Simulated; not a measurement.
# Fe₂GeO₄: crystal structure

Fe₂GeO₄ (space group I4₁/amd, No. 141), with a = 5.825 Å and c = 8.277 Å. The picture shows the structure after relaxing cell and atoms with LDA.

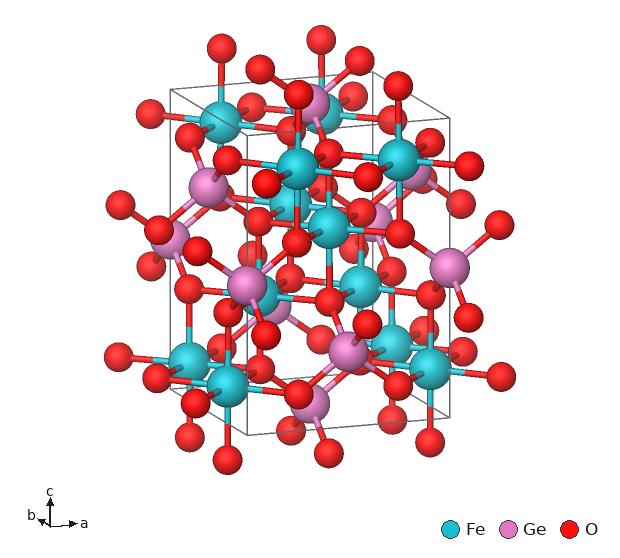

The frame is the conventional cell. Atoms beyond the cell are drawn where they complete the neighbours of those inside.

**How many O atoms surround each Fe, and how are they arranged?** Six O, at the corners of an octahedron, 2.04–2.08 Å away.

**How many O atoms surround each Ge, and how are they arranged?** Four O, at the corners of a tetrahedron, 1.78 Å away.

**And seen from O: to which atoms is it bound?** To three Fe and one Ge.

Measured cost: 18 min on 4 threads of Arm Neoverse V1, shared host (cell relaxation, LDA, spin-polarised, Fe2GeO4, 14 atoms, k-mesh 6×6×6, cutoff 1224.5 eV).
